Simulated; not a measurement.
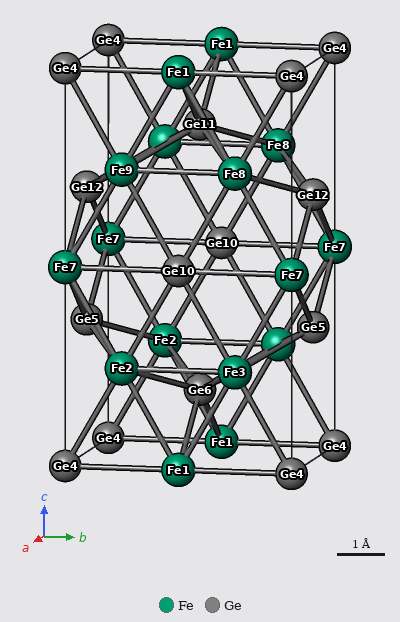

Fig. 1: The input geometry (ball-and-stick view of the cell of the calculation, seen slightly off an axis; atoms are numbered from 1 in the order of the input). Near neighbours in the crystal (not all of them lie inside the picture): Fe has 4 Fe at 2.49 Å and 6 Ge at 2.49 to 2.51 Å; Ge has 6 Fe at 2.49 to 2.51 Å.

## Single-point calculation, with input and output: FeGe (part 1 of 2)

FeGe (P6/mmm, 12 atoms in the cell), computed with DFT r2SCAN, scalar-relativistic, plane waves, PAW, spin-polarised.

The structure derives from a Materials Project entry. Figures and captions count atoms from 1; the log counts them from 0 in places.

Input file
```yaml
crystal:
  lattice:
    - [0.0, 0.0, 4.1161449308]
    - [4.9881610279, 0.0, 0.0]
    - [-1.0e-10, 8.6397483366, 0.0]
  atoms:
    - { symbol: Fe, position: [0.0, 0.5, 0.0], spin: 2.5 }
    - { symbol: Fe, position: [0.0, 0.25, 0.25], spin: 2.5 }
    - { symbol: Fe, position: [0.0, -0.25, 0.25], spin: 2.5 }
    - { symbol: Ge, position: [0.0, 0.0, 0.0] }
    - { symbol: Ge, position: [0.5, 0.0, 0.3333333333] }
    - { symbol: Ge, position: [0.5, 0.5, 0.1666666667] }
    - { symbol: Fe, position: [0.0, 1.0, 0.5], spin: 2.5 }
    - { symbol: Fe, position: [0.0, 0.75, 0.75], spin: 2.5 }
    - { symbol: Fe, position: [0.0, 0.25, 0.75], spin: 2.5 }
    - { symbol: Ge, position: [0.0, 0.5, 0.5] }
    - { symbol: Ge, position: [0.5, 0.5, 0.8333333333] }
    - { symbol: Ge, position: [0.5, 1.0, 0.6666666667] }
basis:
  ecutwfc: 500
  ecutrho_ratio: 4
kpoints:
  mp_grid: { grid: [8, 6, 4] }
hamiltonian:
  xc: r2scan
scf:
  occupations: { method: gaussian, width: 0.05 }
  lower_state_search: "off"
output:
  forces: true
  stress: true
  eigenvalues: true
  populations: true
magnetization:
  spin_polarized: true
```

Run on 4 threads of Intel Xeon (Sapphire Rapids), 32 GiB of memory available, shared host.

Command:
```bash
dft run input.yaml --threads 4 --pin off --max-ram 10240MiB --backend cpu --events-out ev --progress --plain --runs-dir out
```

The program's output
```
Engine: dft, x86_64-unknown-linux-gnu
Pseudopotentials: kind: paw
Pseudopotential: Fe, paw, valence charge 16, recommended cutoff 500 eV (meta_gga), Fe.paw
Pseudopotential: Ge, paw, valence charge 14, recommended cutoff 500 eV (meta_gga), Ge.paw
Functional definition: r2SCAN
  parameter k0 = 0.174
  parameter k1 = 0.065
  parameter a1 = 4.9479
  exchange = r2scan_x(k0 = k0, k1 = k1, a1 = a1)
  correlation = r2scan_c
Crystal: 12 atoms, lattice volume = 177.391 Å³
Basis set: ecut = 500 eV, 4523 PW (Γ), exchange–correlation on 128×160×256 points (64 copies of the dense FFT grid, shifted against one another)
Bands: 117, of which v1, the nominal top of the filled ones, is band 90 counted from 1 (89 counted from 0)
Symmetry: 16 space group operations
Space group: P6/mmm (ITA 191), of the structure as read, at distance tolerance 5.6e-5 Å
Magnetic group: BNS 191.233 (UNI 1463), of the structure as read, at distance tolerance 5.6e-5 Å
k-points: 60 of 192
Non-local potential: Fe, projectors of the file, l = 0: 3, l = 1: 2, l = 2: 3, l = 3: 1
Non-local potential: Ge, projectors of the file, l = 0: 2, l = 1: 2, l = 2: 3, l = 3: 1
PAW form: soft (Blöchl's): semilocal exchange-correlation on the pseudo side does not see the compensation charge
PAW frozen core: Fe, regenerated for the run's functional (the file was generated under x = pbe(κ = 0.804, μ = 0.2195149727645171), c = pbe(β = 0.06672455060314922))
PAW frozen core: Ge, regenerated for the run's functional (the file was generated under x = pbe(κ = 0.804, μ = 0.2195149727645171), c = pbe(β = 0.06672455060314922))
PAW one-centre angular grid: Fe, 590 points (default); XC on 160 Gauss nodes
PAW one-centre angular grid: Ge, 590 points (default); XC on 160 Gauss nodes
Initial density: superposition of atomic densities (chi_scale 0.1, normalization cell)
Starting moments: Σ|m| = 15 μB on 6 of 12 sites
Initial wavefunctions: pseudopotential atomic-orbital guess
Functional: x = r2scan, c = r2scan; τ floored in thin density (d = 2e-4 eV/Å³)
SCF iter   1: F=-52712.610955 eV  HF=-52735.081146 eV  |F-HF|=2.25e1  |Δ(HF+E_count)|=         —  Δρ=6.40e-2 (↑3.08e-2 ↓6.40e-2)  dr2=2.76e1  dr2_τ=2.70e-1  dr2_m=1.02e0  M=10.828 μB ∫|m|=12.322 μB  β_m=0.30  ethr=3.10e-3  ⟨swp⟩=6.0  Hψ=49865  notcnv=0  defer=147
preconditioner: auto → Kerker (q_TF=auto, 2.735 Å⁻¹)  [metal: Δε(μ)=0.006 eV  Ē_g=17.441 eV  σ=0.050 eV  W_gap=0.07  n_scr=60 (ndim 8)  ℏωp=32.0 eV  f_vac=0.001  D(μ)=6.07/eV (n_scr^D=46)]
spin=Collinear: Kerker preconditioning applied to the charge; magnetization (m = ρ↑ − ρ↓) channel mixes plain (no charge-response kernel on spin).
SCF iter   2: F=-52729.420496 eV  HF=-52732.721707 eV  |F-HF|=3.30e0  |Δ(HF+E_count)|=    2.36e0  Δρ=2.68e-2 (↑2.48e-2 ↓2.68e-2)  dr2=7.08e0  dr2_τ=1.62e-2  dr2_m=2.65e-1  M=11.456 μB ∫|m|=13.221 μB  β_m=0.30  ethr=3.10e-3  ⟨swp⟩=3.0  Hψ=22358  notcnv=0  defer=1888  κ⁻¹=1.0e0(r=1)
SCF iter   3: F=-52730.718183 eV  HF=-52732.458883 eV  |F-HF|=1.74e0  |Δ(HF+E_count)|=   2.63e-1  Δρ=2.01e-2 (↑1.64e-2 ↓2.01e-2)  dr2=4.12e0  dr2_τ=8.10e-3  dr2_m=1.21e-1  M=11.600 μB ∫|m|=13.521 μB  β_m=0.30  ethr=3.10e-3  ⟨swp⟩=2.0  Hψ=17059  notcnv=0  defer=1858  κ⁻¹=2.8e-2(r=2)
SCF iter   4: F=-52732.239293 eV  HF=-52732.058029 eV  |F-HF|=1.81e-1  |Δ(HF+E_count)|=   4.01e-1  Δρ=1.98e-2 (↑1.17e-2 ↓1.98e-2)  dr2=5.40e-1  dr2_τ=1.44e-2  dr2_m=3.20e-1  M=12.703 μB ∫|m|=14.391 μB  β_m=1.00  ethr=2.29e-3  ⟨swp⟩=3.0  Hψ=19181  notcnv=0  defer=1862  κ⁻¹=2.2e-3(r=3)
SCF iter   5: F=-52732.507965 eV  HF=-52732.219594 eV  |F-HF|=2.88e-1  |Δ(HF+E_count)|=   1.62e-1  Δρ=9.96e-3 (↑5.34e-3 ↓9.96e-3)  dr2=2.91e-1  dr2_τ=2.31e-3  dr2_m=4.49e-2  M=12.895 μB ∫|m|=14.905 μB  β_m=1.00  ethr=3.00e-4  ⟨swp⟩=2.5  Hψ=29007  notcnv=0  defer=1781  κ⁻¹=3.5e-4(r=4)
SCF iter   6: F=-52732.484483 eV  HF=-52732.327909 eV  |F-HF|=1.57e-1  |Δ(HF+E_count)|=   1.08e-1  Δρ=5.01e-3 (↑5.01e-3 ↓4.51e-3)  dr2=1.94e-1  dr2_τ=4.99e-4  dr2_m=1.73e-3  M=12.786 μB ∫|m|=14.946 μB  β_m=1.20  ethr=1.62e-4  ⟨swp⟩=2.1  Hψ=18565  notcnv=0  defer=1781
Mixer restart at iter 6: flushing history
spin-set hold released at iteration 6 (site moments contracting): the magnetisation degrees of freedom join the quasi-Newton model from the next iteration; the mixer history was flushed
SCF iter   7: F=-52732.628139 eV  HF=-52732.450299 eV  |F-HF|=1.78e-1  |Δ(HF+E_count)|=   1.22e-1  Δρ=3.41e-3 (↑2.39e-3 ↓3.41e-3)  dr2=4.69e-2  dr2_τ=2.02e-4  dr2_m=7.41e-3  M=12.977 μB ∫|m|=15.129 μB  β_m=1.20  ethr=1.08e-4  ⟨swp⟩=2.2  Hψ=17429  notcnv=0  defer=1773  κ⁻¹=1.0e0(r=1)
SCF iter   8: F=-52732.640164 eV  HF=-52732.510900 eV  |F-HF|=1.29e-1  |Δ(HF+E_count)|=   6.06e-2  Δρ=2.21e-3 (↑1.85e-3 ↓2.21e-3)  dr2=3.60e-2  dr2_τ=6.93e-5  dr2_m=1.64e-3  M=13.073 μB ∫|m|=15.229 μB  β_m=1.20  ethr=2.61e-5  ⟨swp⟩=2.0  Hψ=15689  notcnv=0  defer=1770  κ⁻¹=6.5e-2(r=2)
SCF iter   9: F=-52732.649263 eV  HF=-52732.588066 eV  |F-HF|=6.12e-2  |Δ(HF+E_count)|=   7.72e-2  Δρ=1.89e-3 (↑1.51e-3 ↓1.89e-3)  dr2=2.59e-2  dr2_τ=5.20e-5  dr2_m=7.75e-4  M=13.152 μB ∫|m|=15.337 μB  β_m=1.20  ethr=2.00e-5  ⟨swp⟩=2.0  Hψ=21102  notcnv=0  defer=1770  κ⁻¹=2.8e-2(r=3)
SCF iter  10: F=-52732.664496 eV  HF=-52732.663911 eV  |F-HF|=5.85e-4  |Δ(HF+E_count)|=   7.58e-2  Δρ=7.63e-4 (↑7.63e-4 ↓7.53e-4)  dr2=4.89e-3  dr2_τ=2.87e-5  dr2_m=9.42e-5  M=13.328 μB ∫|m|=15.575 μB  β_m=1.20  ethr=1.44e-5  ⟨swp⟩=2.0  Hψ=25489  notcnv=0  defer=1770  κ⁻¹=5.9e-3(r=4)
SCF iter  11: F=-52732.664988 eV  HF=-52732.653351 eV  |F-HF|=1.16e-2  |Δ(HF+E_count)|=   1.06e-2  Δρ=4.54e-4 (↑3.58e-4 ↓4.54e-4)  dr2=8.43e-4  dr2_τ=1.00e-5  dr2_m=2.46e-5  M=13.429 μB ∫|m|=15.707 μB  β_m=1.20  ethr=2.72e-6  ⟨swp⟩=2.0  Hψ=25238  notcnv=0  defer=1766  κ⁻¹=1.4e-3(r=5)
SCF iter  12: F=-52732.665565 eV  HF=-52732.659468 eV  |F-HF|=6.10e-3  |Δ(HF+E_count)|=   6.12e-3  Δρ=3.48e-4 (↑2.91e-4 ↓3.48e-4)  dr2=3.54e-4  dr2_τ=5.34e-6  dr2_m=3.96e-5  M=13.432 μB ∫|m|=15.712 μB  β_m=1.20  ethr=4.68e-7  ⟨swp⟩=2.0  Hψ=23675  notcnv=0  defer=1766  κ⁻¹=7.4e-4(r=6)
SCF iter  13: F=-52732.666134 eV  HF=-52732.664990 eV  |F-HF|=1.14e-3  |Δ(HF+E_count)|=   5.52e-3  Δρ=1.94e-4 (↑1.94e-4 ↓1.48e-4)  dr2=8.62e-5  dr2_τ=1.09e-6  dr2_m=5.44e-6  M=13.410 μB ∫|m|=15.694 μB  β_m=1.20  ethr=1.97e-7  ⟨swp⟩=2.1  Hψ=23757  notcnv=0  defer=1760  κ⁻¹=1.4e-4(r=7)
SCF iter  14: F=-52732.666313 eV  HF=-52732.665847 eV  |F-HF|=4.66e-4  |Δ(HF+E_count)|=   8.57e-4  Δρ=1.24e-4 (↑1.23e-4 ↓1.24e-4)  dr2=3.47e-5  dr2_τ=4.45e-7  dr2_m=4.42e-6  M=13.406 μB ∫|m|=15.688 μB  β_m=1.20  ethr=4.79e-8  ⟨swp⟩=2.0  Hψ=23416  notcnv=0  defer=1762  κ⁻¹=4.6e-5(r=8)
SCF iter  15: F=-52732.666381 eV  HF=-52732.666315 eV  |F-HF|=6.54e-5  |Δ(HF+E_count)|=   4.68e-4  Δρ=7.50e-5 (↑7.50e-5 ↓7.45e-5)  dr2=1.21e-5  dr2_τ=1.09e-7  dr2_m=2.99e-6  M=13.399 μB ∫|m|=15.676 μB  β_m=1.20  ethr=1.93e-8  ⟨swp⟩=2.2  Hψ=23288  notcnv=0  defer=1755  κ⁻¹=2.0e-4(r=8)
SCF iter  16: F=-52732.666394 eV  HF=-52732.666386 eV  |F-HF|=7.44e-6  |Δ(HF+E_count)|=   7.13e-5  Δρ=4.65e-5 (↑3.08e-5 ↓4.65e-5)  dr2=7.47e-6  dr2_τ=2.89e-8  dr2_m=9.05e-7  M=13.393 μB ∫|m|=15.667 μB  β_m=1.20  ethr=6.71e-9  ⟨swp⟩=2.3  Hψ=23319  notcnv=0  defer=1755  κ⁻¹=4.6e-5(r=8)
SCF iter  17: F=-52732.666397 eV  HF=-52732.666388 eV  |F-HF|=8.49e-6  |Δ(HF+E_count)|=   1.65e-6  Δρ=4.07e-5 (↑2.42e-5 ↓4.07e-5)  dr2=5.21e-6  dr2_τ=2.64e-8  dr2_m=8.52e-7  M=13.392 μB ∫|m|=15.666 μB  β_m=1.20  ethr=4.15e-9  ⟨swp⟩=2.0  Hψ=17958  notcnv=0  defer=1755  κ⁻¹=1.6e-5(r=8)
SCF iter  18: F=-52732.666399 eV  HF=-52732.666377 eV  |F-HF|=2.22e-5  |Δ(HF+E_count)|=   1.15e-5  Δρ=1.69e-5 (↑9.68e-6 ↓1.69e-5)  dr2=6.34e-7  dr2_τ=1.11e-8  dr2_m=1.17e-7  M=13.390 μB ∫|m|=15.666 μB  β_m=1.20  ethr=2.90e-9  ⟨swp⟩=2.1  Hψ=23158  notcnv=0  defer=1755  κ⁻¹=1.8e-5(r=8)
SCF iter  19: F=-52732.666400 eV  HF=-52732.666395 eV  |F-HF|=5.27e-6  |Δ(HF+E_count)|=   1.86e-5  Δρ=7.57e-6 (↑6.25e-6 ↓7.57e-6)  dr2=1.49e-7  dr2_τ=3.10e-9  dr2_m=1.00e-8  M=13.388 μB ∫|m|=15.664 μB  β_m=1.20  ethr=3.52e-10  ⟨swp⟩=2.2  Hψ=23273  notcnv=0  defer=1755  κ⁻¹=1.6e-4(r=8)
SCF iter  20: F=-52732.666401 eV  HF=-52732.666400 eV  |F-HF|=7.64e-7  |Δ(HF+E_count)|=   4.93e-6  Δρ=4.13e-6 (↑4.13e-6 ↓3.12e-6)  dr2=3.96e-8  dr2_τ=5.57e-10  dr2_m=2.13e-9  M=13.388 μB ∫|m|=15.663 μB  β_m=1.20  ethr=5.56e-11  ⟨swp⟩=11.3  Hψ=70172  notcnv=0  κ⁻¹=9.2e-5(r=8)
SCF iter  21: F=-52732.666401 eV  HF=-52732.666400 eV  |F-HF|=3.80e-7  |Δ(HF+E_count)|=   4.22e-7  Δρ=3.09e-6 (↑3.09e-6 ↓2.15e-6)  dr2=1.96e-8  dr2_τ=3.39e-10  dr2_m=2.69e-9  M=13.388 μB ∫|m|=15.663 μB  β_m=1.20  ethr=2.20e-11  ⟨swp⟩=4.0  Hψ=38337  notcnv=0  κ⁻¹=7.1e-5(r=8)
SCF iter  22: F=-52732.666401 eV  HF=-52732.666401 eV  |F-HF|=7.89e-8  |Δ(HF+E_count)|=   3.30e-7  Δρ=1.65e-6 (↑1.65e-6 ↓1.35e-6)  dr2=9.76e-9  dr2_τ=1.18e-10  dr2_m=7.70e-10  M=13.388 μB ∫|m|=15.663 μB  ethr=1.09e-11  ⟨swp⟩=4.5  Hψ=45615  notcnv=0
SCF 1 converged in 22 iterations: F = -52732.666401 eV  dr2 = 9.76e-9
  greatest PAW one-centre occupation: 1.005 electrons in one spin orbital (limit 2), on the Fe atom at site 8 (counted from 0), in its partial waves of l = 1
```

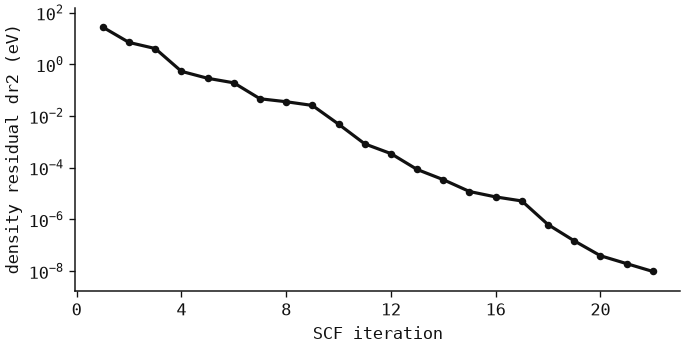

Fig. 2: Convergence of the self-consistent field: density residual dr2 against the SCF iteration. The residual falls at every step.

```
this state was not tested for a lower state beside it, because the mixer in use, unlike msr1, does not test its closes by its own steps (another_mixer; see scf.mixing.algorithm and scf.lower_state_search)
SCF converged after 22 iterations
Magnetization: 13.3877 μB (96.6939 up, 83.3061 down)
Absolute magnetization: 15.6696 μB (∫|ρ↑−ρ↓|, with the PAW one-centre terms)
Spin contamination: 0.7671 ħ² per cell (⟨S²⟩ above its minimum at these occupations)
Per-site moments (μB) at R_I (Å): [(2.3814871156557134, 1.0288082119992135), (2.3911831486785196, 1.0288082119992135), (2.391183148678519, 1.0288082119992135), (-0.0889331806178165, 1.0288082119992135), (-0.06254921214884082, 1.036117683584575), (-0.06254921214884022, 1.0361176835845751), (2.381487115655715, 1.0288082119992132), (2.3911831486785196, 1.0288082119992132), (2.391183148678519, 1.0288082119992135), (-0.0889331806178165, 1.0288082119992135), (-0.06254921214884046, 1.0361176835845751), (-0.06254921214884021, 1.0361176835845751)]
Free energy (F): -52732.666401 eV
Harris-Foulkes:  -52732.666401 eV  (|F-HF|=7.89e-8)
Internal energy: -52732.657558 eV  (E = F + TS)
E sigma→0 (E₀):  -52732.661980 eV
Entropy (-TS):   -0.008842 eV (-0.737 meV/atom)
Fermi energy:    14.441798 eV
--- Per-component energies (eV) ---
  E_band       = -2319.373207
  E_kinetic    = 2777.681235
  E_local      = -28705.842059  (includes V_loc(G=0)·N_el)
  E_nonlocal   = 3854.263276
  E_hartree    = 12480.276989
  E_xc         = -1097.307158
  E_vxc        = -1421.612816  (∫ρ·V_xc dr)
  E_paw        = -20477.820181  (= ΣΔE_a)
  E_vpaw       = -3880.482538  (= ΣTr[D̂ρ^β])
  E_aug_tail   = 0.001592  (compensation charges beyond the density's cutoff)
  E_vtau       = 96.062461  (kinetic-family band-sum trace: ∫τ·v_τ [+ j·A + Jᵃ·Aᵃ] dr)
  E_ewald      = -21555.659808
  E_core_change = -8.251444  (= ΣΔE_core)
  E_smearing   = -0.008842  (= −TS)
  E_closure    = 0.000000  (closes the sum)
  Σ components = -52732.666401   (vs F -52732.666401, Δ=0.00e0)
```

The r2SCAN single point behind this (12 atoms in its input) took 2.1 min on 4 threads of Intel Xeon Platinum 8488C (Sapphire Rapids). The machine was shared, and the program was a development build.
